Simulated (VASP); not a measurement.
## LiTi: structure and properties in VASP

Wanted: the relaxed cell of LiTi and its properties. The steps: rough relaxation of the start cell, full relaxation (SCAN), second relaxation, density, ELF and potential (SCAN) and bands along the symmetry lines (SCAN). The cell is invented: other elements were put on sites of a known structure type. It may not be a known or stable phase.

Calculated with VASP 6.6.1; SCAN; plane waves and PAW (Li_sv, Ti_sv); invented cell.

The database entry behind the starting cell differs from later determinations by our own check (about 0.2 % short), so it need not match the best structure at ambient conditions.

### 1. The structure

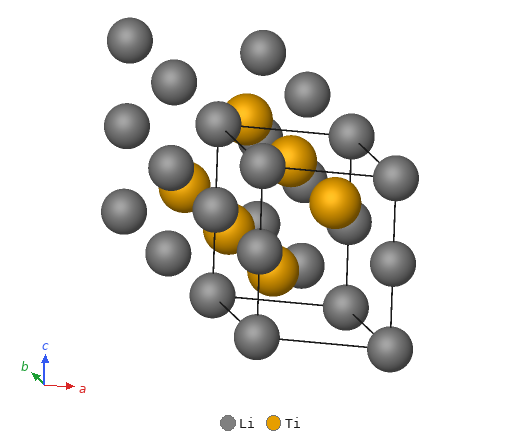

The starting structure, seen slightly off an axis (lithium grey, titanium orange). 1×3×1 cells are drawn. Some periodic images of atoms are drawn too.

As a file:

```cif
data_structure
_symmetry_space_group_name_H-M 'P 1'
_symmetry_Int_Tables_number 1
_cell_length_a 3.3802
_cell_length_b 3.3802
_cell_length_c 4.4878
_cell_angle_alpha 90.000
_cell_angle_beta 90.000
_cell_angle_gamma 120.000
_cell_volume 44.41
loop_
_atom_site_label
_atom_site_type_symbol
_atom_site_fract_x
_atom_site_fract_y
_atom_site_fract_z
_atom_site_occupancy
Li1 Li 0.00000 0.00000 0.00000 1
Li2 Li 0.00000 0.00000 0.50000 1
Ti3 Ti 0.33333 0.66667 0.25000 1
Ti4 Ti 0.66667 0.33333 0.75000 1
```

### 2. Rough relaxation of the start cell

The start is only an estimate, so a cheap relaxation brings it near a minimum before any careful run. SCAN adds the kinetic-energy density; it is numerically more delicate than r2SCAN.

INCAR

```
SYSTEM = LiTi
PREC = Normal
ENCUT = 650
EDIFF = 1E-05
NELM = 60
ISMEAR = 1
SIGMA = 0.2
LREAL = .FALSE.
ALGO = Normal
METAGGA = SCAN
LASPH = .TRUE.
NBANDS = 21
LORBIT = 11
LWAVE = .FALSE.
LCHARG = .FALSE.
KPAR = 2
IBRION = 2
NSW = 40
ISIF = 3
EDIFFG = -0.04
```

POSCAR

```
LiTi
1.0
    3.3802237300      0.0000000000      0.0000000000
   -1.6901118600      2.9273596200      0.0000000000
    0.0000000000      0.0000000000      4.4878212200
Li Ti
2 2
Direct
    0.0000000000      0.0000000000      0.0000000000
    0.0000000000      0.0000000000      0.5000000000
    0.3333333300      0.6666666700      0.2500000000
    0.6666666700      0.3333333300      0.7500000000
```

KPOINTS

```
Automatic mesh
0
Gamma
6 6 4
0 0 0
```

The projector-augmented-wave data sets are Li_sv and Ti_sv (PBE family, release 64).

The run is started by

```console
mpirun -np 2 vasp_std
```

The program printed:

```text
[banner, memory and clock lines left out]
running    2 mpi-ranks, on    1 nodes
 distrk:  each k-point on    1 cores,    2 groups
 distr:  one band on    1 cores,    1 groups

 POSCAR found type information on POSCAR LiTi
 POSCAR found :  2 types and       4 ions
|                                                                             |
|               ----> ADVICE to this user running VASP <----                  |
|                                                                             |
|     You enforced a specific xc type in the INCAR file but a different       |
|     [... a line on the potential file left out ...]
|     I HOPE YOU KNOW WHAT YOU ARE DOING!                                     |
|                                                                             |

 LDA part: xc-table for (None), standard interpolation
 POSCAR, INCAR and KPOINTS ok, starting setup
 FFT: planning ... GRIDC
 FFT: planning ... GRID_SOFT
 FFT: planning ... GRID
 WAVECAR not read
 entering main loop
       N       E                     dE             d eps       ncg     rms          rms(c)
DAV:   1     0.347937556553E+03    0.34794E+03   -0.17259E+04   882   0.206E+03
DAV:   2     0.900460946453E+01   -0.33893E+03   -0.33183E+03   892   0.553E+02
DAV:   3    -0.352589386259E+02   -0.44264E+02   -0.41806E+02  1701   0.148E+02
DAV:   4    -0.396708863801E+02   -0.44119E+01   -0.41898E+01  1219   0.470E+01
DAV:   5    -0.399481378385E+02   -0.27725E+00   -0.27693E+00  1359   0.108E+01    0.169E+01
DAV:   6    -0.301441543287E+02    0.98040E+01   -0.32448E+01  1116   0.543E+01    0.390E+00
DAV:   7    -0.295315175194E+02    0.61264E+00   -0.36613E+00  1555   0.124E+01    0.269E+00
DAV:   8    -0.295319447544E+02   -0.42723E-03   -0.42868E-01  1163   0.491E+00    0.139E+00
DAV:   9    -0.296567522827E+02   -0.12481E+00   -0.84227E-01  1271   0.568E+00    0.127E+00
DAV:  10    -0.296512730874E+02    0.54792E-02   -0.39673E-01  1615   0.358E+00    0.334E-01
DAV:  11    -0.296240544090E+02    0.27219E-01   -0.93236E-02  1238   0.262E+00    0.279E-01
DAV:  12    -0.296472615356E+02   -0.23207E-01   -0.30730E-01  1228   0.245E+00    0.862E-01
DAV:  13    -0.296598270706E+02   -0.12566E-01   -0.70199E-01  1074   0.302E+00    0.824E-01
DAV:  14    -0.297030607089E+02   -0.43234E-01   -0.12397E+00  1285   0.341E+00    0.145E+00
DAV:  15    -0.296787918969E+02    0.24269E-01   -0.94409E-01  1201   0.301E+00    0.448E-01
DAV:  16    -0.296299808981E+02    0.48811E-01   -0.20119E-01  1511   0.221E+00    0.372E-01
DAV:  17    -0.296285103763E+02    0.14705E-02   -0.12855E-01  1317   0.130E+00    0.319E-01
DAV:  18    -0.296236442959E+02    0.48661E-02   -0.29094E-02  1536   0.688E-01    0.281E-02
DAV:  19    -0.296214858888E+02    0.21584E-02   -0.19919E-03  1299   0.376E-01    0.491E-02
DAV:  20    -0.296214159990E+02    0.69890E-04   -0.22122E-04  1369   0.883E-02    0.594E-02
DAV:  21    -0.296213057660E+02    0.11023E-03   -0.10072E-03   960   0.155E-01    0.113E-02
DAV:  22    -0.296214436396E+02   -0.13787E-03   -0.12106E-03  1006   0.165E-01    0.695E-02
DAV:  23    -0.296214765634E+02   -0.32924E-04   -0.46923E-05   854   0.560E-02    0.672E-02
DAV:  24    -0.296213288364E+02    0.14773E-03   -0.92916E-04   950   0.143E-01    0.151E-02
DAV:  25    -0.296213075037E+02    0.21333E-04   -0.59520E-05   849   0.543E-02    0.202E-02
DAV:  26    -0.296213063327E+02    0.11709E-05   -0.51331E-06   517   0.190E-02
   1 F= -.29621306E+02 E0= -.29617893E+02  d E =-.296213E+02
 curvature:   0.00 expect dE= 0.000E+00 dE for cont linesearch  0.000E+00
 trial: gam= 0.00000 g(F)=  0.274E-42 g(S)=  0.627E+01 ort = 0.000E+00 (trialstep = 0.100E+01)
 search vector abs. value=  0.627E+01
 bond charge predicted
       N       E                     dE             d eps       ncg     rms          rms(c)
DAV:   1    -0.104712617254E+03   -0.75091E+02   -0.17603E+03  1067   0.551E+02    0.661E+01
DAV:   2    -0.353827645562E+02    0.69330E+02   -0.55625E+02  1233   0.201E+02    0.242E+01
DAV:   3    -0.320112000653E+02    0.33716E+01   -0.76926E+01  1436   0.565E+01    0.133E+01
DAV:   4    -0.316703769044E+02    0.34082E+00   -0.10583E+01  1503   0.172E+01    0.636E+00
DAV:   5    -0.320881190453E+02   -0.41774E+00   -0.14350E+00  1317   0.645E+00    0.321E+00
DAV:   6    -0.323686970579E+02   -0.28058E+00   -0.70631E-01  1262   0.403E+00    0.143E+00
DAV:   7    -0.323800253776E+02   -0.11328E-01   -0.37479E-02  1282   0.143E+00    0.108E+00
DAV:   8    -0.324178278007E+02   -0.37802E-01   -0.79954E-02  1320   0.175E+00    0.358E-01
DAV:   9    -0.324252627241E+02   -0.74349E-02   -0.13795E-02  1456   0.787E-01    0.184E-01
DAV:  10    -0.324286463392E+02   -0.33836E-02   -0.75033E-03  1253   0.517E-01    0.195E-01
DAV:  11    -0.324290952957E+02   -0.44896E-03   -0.31555E-03  1283   0.470E-01    0.598E-02
DAV:  12    -0.324291479206E+02   -0.52625E-04   -0.73552E-04  1305   0.219E-01    0.207E-02
DAV:  13    -0.324290779832E+02    0.69937E-04   -0.13418E-04  1161   0.106E-01    0.255E-02
DAV:  14    -0.324290760372E+02    0.19460E-05   -0.33233E-05   910   0.530E-02
   2 F= -.32429076E+02 E0= -.32423247E+02  d E =-.280777E+01
[... from here on, the cycles between the ionic steps are left out ...]
   3 F= -.32429199E+02 E0= -.32423419E+02  d E =-.280789E+01
   4 F= -.32590006E+02 E0= -.32584502E+02  d E =-.160806E+00
   5 F= -.33108106E+02 E0= -.33112804E+02  d E =-.678906E+00
   6 F= -.33127403E+02 E0= -.33127914E+02  d E =-.698204E+00
   7 F= -.33350106E+02 E0= -.33350585E+02  d E =-.920907E+00
   8 F= -.33473287E+02 E0= -.33473263E+02  d E =-.104409E+01
   9 F= -.33465722E+02 E0= -.33466850E+02  d E =-.103652E+01
  10 F= -.33469911E+02 E0= -.33470154E+02  d E =-.418906E-02
  11 F= -.33546173E+02 E0= -.33546774E+02  d E =-.804512E-01
  12 F= -.33546653E+02 E0= -.33547258E+02  d E =-.809312E-01
  13 F= -.33546875E+02 E0= -.33547481E+02  d E =-.811529E-01
  14 F= -.33544231E+02 E0= -.33544631E+02  d E =0.264400E-02
 trial-energy change:    0.002644  1 .order    0.000327   -0.002424    0.003078
 step:   0.9106(harm=  0.9106)  dis= 0.00000  next Energy=   -33.547409 (dE=-0.534E-03)
 bond charge predicted
       N       E                     dE             d eps       ncg     rms          rms(c)
DAV:   1    -0.335583264518E+02   -0.14097E-01   -0.35136E-01  1115   0.750E+00    0.860E-01
DAV:   2    -0.335481888139E+02    0.10138E-01   -0.10991E-01  1023   0.300E+00    0.325E-01
DAV:   3    -0.335458558235E+02    0.23330E-02   -0.93530E-03  1162   0.658E-01    0.138E-01
DAV:   4    -0.335455808660E+02    0.27496E-03   -0.25808E-03  1371   0.303E-01    0.643E-02
DAV:   5    -0.335459515531E+02   -0.37069E-03   -0.12764E-04  1104   0.946E-02    0.343E-02
DAV:   6    -0.335464406977E+02   -0.48914E-03   -0.13799E-04  1369   0.875E-02    0.101E-02
DAV:   7    -0.335464214876E+02    0.19210E-04   -0.20355E-05   683   0.376E-02    0.567E-03
DAV:   8    -0.335464700262E+02   -0.48539E-04   -0.33031E-06   456   0.180E-02    0.198E-03
DAV:   9    -0.335464696377E+02    0.38845E-06   -0.79593E-07   456   0.767E-03
  15 F= -.33546470E+02 E0= -.33546982E+02  d E =0.405069E-03
 curvature:  -0.46 expect dE=-0.182E-04 dE for cont linesearch -0.274E-08
 trial: gam= 0.03639 g(F)=  0.935E-42 g(S)=  0.400E-04 ort =-0.266E-05 (trialstep = 0.184E+01)
 search vector abs. value=  0.414E-04
 reached required accuracy - stopping structural energy minimisation
```

The job ended after 16 min (2 MPI ranks of AMD EPYC 7R43, shared host; peak memory 0.26 GiB).

Lines that name or quote the potential files are left out of all logs, and their timing lines are given in words.

OUTCAR, selected parts (step 2):

```text
ion  position               nearest neighbor table
   1  0.000  0.000  0.000-   2 2.24   2 2.24   4 2.25   3 2.25   3 2.25   4 2.25   4 2.25   3 2.25

  LATTYP: Found a hexagonal cell.
 ALAT       =     3.3802237300
 C/A-ratio  =     1.3276698759

 Subroutine GETGRP returns: Found 24 space group operations
 (whereof 12 operations were pure point group operations)

The static configuration has the point symmetry D_3d.
 The point group associated with its full space group is D_6h.

 Found     21 irreducible k-points:

   k-points           NKPTS =     21   k-points in BZ     NKDIM =     21   number of bands    NBANDS=     21

   dimension x,y,z NGX =    24 NGY =   24 NGZ =   28
   dimension x,y,z NGXF=    48 NGYF=   48 NGZF=   56

   ENCUT  =  650.0 eV  47.77 Ry    6.91 a.u.   7.03  7.03  9.33*2*pi/ulx,y,z

   NELECT =      30.0000    total number of electrons

 k-points in reciprocal lattice and weights: Automatic mesh
   0.00000000  0.00000000  0.00000000       0.007
   0.16666667 -0.00000000  0.00000000       0.042
   0.33333333  0.00000000  0.00000000       0.042
   0.50000000 -0.00000000  0.00000000       0.021
   0.16666667  0.16666667  0.00000000       0.042
   0.33333333  0.16666667  0.00000000       0.083
   0.33333333  0.33333333  0.00000000       0.014
   0.00000000  0.00000000  0.25000000       0.014
   0.16666667 -0.00000000  0.25000000       0.083
[...]
0.33333333  0.16666667  0.50000000       0.083
   0.33333333  0.33333333  0.50000000       0.014

 average (electrostatic) potential at core
       1 -63.8942       2 -63.8942       3 -80.1848       4 -80.1848

 E-fermi :   5.5598

 k-point     1 :       0.0000    0.0000    0.0000
  band No.  band energies     occupation
    ...
     10     -28.8753      2.00000
     11       0.3060      2.00000
     12       4.2558      2.00000
     13       4.2566      2.00000
     14       4.3408      2.00000
     15       6.3101     -0.00000
     16       6.3103     -0.00000
     17       6.5407     -0.00000
     18       6.5409     -0.00000
     19       7.3332     -0.00000
    ...

 k-point     2 :       0.1667   -0.0000    0.0000
  band No.  band energies     occupation
    ...
     10     -28.8835      2.00000
     11       0.5338      2.00000
     12       4.2150      2.00000
     13       4.4165      2.00000
     14       4.4551      2.00000
     15       6.1755     -0.00012
     16       6.3551     -0.00000
     17       6.4224     -0.00000
     18       6.5119     -0.00000
     19       7.2370     -0.00000
    ...

 k-point     3 :       0.3333    0.0000    0.0000
  band No.  band energies     occupation
    ...
     10     -28.9048      2.00000
     11       1.1562      2.00000
     12       3.9070      2.00000
     13       4.4213      2.00000
     14       4.9762      2.00029
     15       6.1486     -0.00025
     16       6.2293     -0.00002
     17       6.4637     -0.00000
     18       6.4890     -0.00000
     19       6.9174     -0.00000
    ...

  Total       -0.0036235     -0.0036235     -0.0573722     -0.0000000     -0.0000000      0.0000000
  in kB       -0.0980633     -0.0980633     -1.5526550     -0.0000000     -0.0000000      0.0000000
  external PRESSURE =      -0.5829272 kB  Pullay stress =       0.0000000 kB

  energy-cutoff  :      650.00
  volume of cell :       59.20
      direct lattice vectors                 reciprocal lattice vectors
     4.433970935  0.000000002 -0.000000000     0.225531474  0.130210657  0.000000000
    -2.216985459  3.839931467  0.000000000    -0.000000000  0.260421314  0.000000000
    -0.000000000 -0.000000000  3.477126089     0.000000000  0.000000000  0.287593827

 POSITION                                       TOTAL-FORCE (eV/Angst)
 -----------------------------------------------------------------------------------
     -0.00000      0.00000      0.00000        -0.000000      0.000000      0.000000
     -0.00000     -0.00000      1.73856        -0.000000      0.000000      0.000000
     -0.00000      2.55995      0.86928        -0.000000     -0.000000     -0.000000
      2.21699      1.27998      2.60784         0.000000      0.000000      0.000000
 -----------------------------------------------------------------------------------
    total drift:                                0.000000     -0.000000     -0.000000

  FREE ENERGIE OF THE ION-ELECTRON SYSTEM (eV)
  ---------------------------------------------------
  free  energy   TOTEN  =       -33.5464696377 eV

  energy  without entropy=      -33.5480066987  energy(sigma->0) =      -33.54698199

 reached required accuracy - stopping structural energy minimisation

 total charge
# of ion       s       p       d       tot
------------------------------------------
    1        2.062   0.072   0.000   2.133
    2        2.062   0.072   0.000   2.133
    3        2.214   6.104   1.728  10.046
    4        2.214   6.104   1.728  10.046
--------------------------------------------------
tot          8.551  12.351   3.456  24.358

[... 3 further parts left out ...]
```

The k-mesh is coarse for a metal. This relaxation is a rough one on cheap settings, only to bring the start near its minimum. The PAW data sets were made with PBE, which is usual practice but a small mismatch for other functionals. After so large a change of volume the plane waves of the start cell no longer fit, so the final stress carries a basis-set error. The run keeps the 24 symmetry operations of its start, so it cannot find a distortion of lower symmetry.

The steps of the relaxation:

```
step  energy less that of the first step (eV)  largest force (eV/Å)  pressure (GPa)  volume (Å³)
   1                                   0.0000                0.0000           46.63        44.41
   2                                  -2.8078                0.0000           -0.42        68.51
   3                                  -2.8079                0.0000           -1.09        69.25
   4                                  -2.9687                0.0000           -1.19        69.02
   5                                  -3.4868                0.0000           -2.73        67.43
   6                                  -3.5061                0.0000           -3.62        59.94
   7                                  -3.7288                0.0000           -3.83        65.78
   8                                  -3.8520                0.0000           -4.79        63.12
   9                                  -3.8444                0.0000           -4.32        64.17
  10                                  -3.8486                0.0000            6.75        55.29
  11                                  -3.9249                0.0000            0.01        59.18
  12                                  -3.9253                0.0000            0.21        59.03
  13                                  -3.9256                0.0000            0.38        58.93
  14                                  -3.9229                0.0000           -0.60        59.54
  15                                  -3.9252                0.0000           -0.06        59.20
```

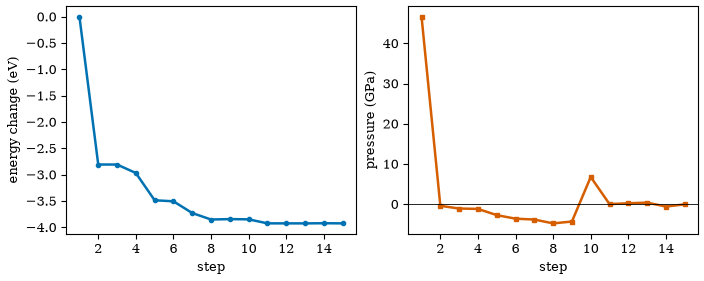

Energy and pressure along the relaxation.

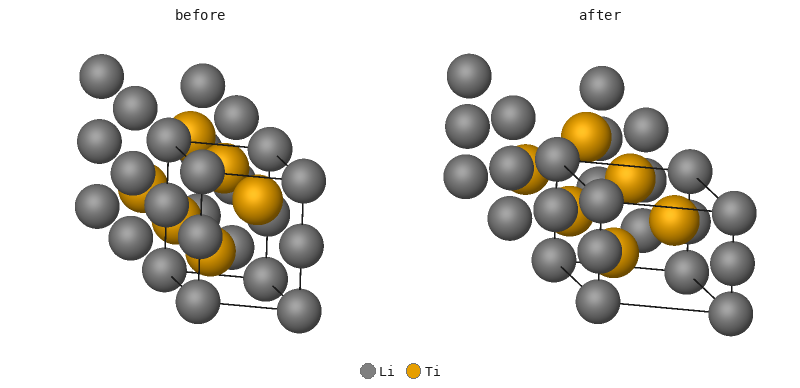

The structure before and after the relaxation, drawn at the same scale.

```
     cell as run  before  after   change
           a (Å)   3.380  4.434  +31.2 %
           b (Å)   3.380  4.434  +31.2 %
           c (Å)   4.488  3.477  -22.5 %
volume (Å³/atom)   11.10  14.80  +33.3 %
```

Final coordinates:

```
Li Ti
1.0
     4.43397    0.00000    0.00000
    -2.21699    3.83993    0.00000
     0.00000    0.00000    3.47713
Li Ti
2 2
Direct
  0.00000 0.00000 0.00000
  0.00000 0.00000 0.50000
  0.33333 0.66667 0.25000
  0.66667 0.33333 0.75000
```

This step gave:

| Item | Value |
| --- | --- |
| electrons | 30 |
| bands | 21 |
| irreducible k-points | 21 |
| symmetry operations | 24 |
| free energy (TOTEN) | -33.55 eV |
| energy at zero smearing | -33.55 eV |
| Fermi energy | 5.560 eV |
| pressure | -0.05829 GPa |
| metallic | yes |
| SCF cycles over all ionic steps | 186 |

It ends with forces that vanish by symmetry and a pressure of -0.06 GPa.

(Continued in part 2 of 3.)

[Lines on the potential files, build, host, timing and source positions are cut from VASP's logs without a mark.]

[Logs are printed without paths, hosts, clocks, repeated set-up lines and the standing remarks that a program may print on its own settings, such as how far it seeks lower states.]

[Hosts, paths, dates, database ids (printed as entryN), source tags and the programs' standing remarks are cut or masked in the printed files.]

[A measured line is paired with the nearest computed mode of its activity, which favours agreement.]

[In band tables of VASP the shares of atoms and orbitals are scaled to a sum of 1 inside the atoms' spheres.]
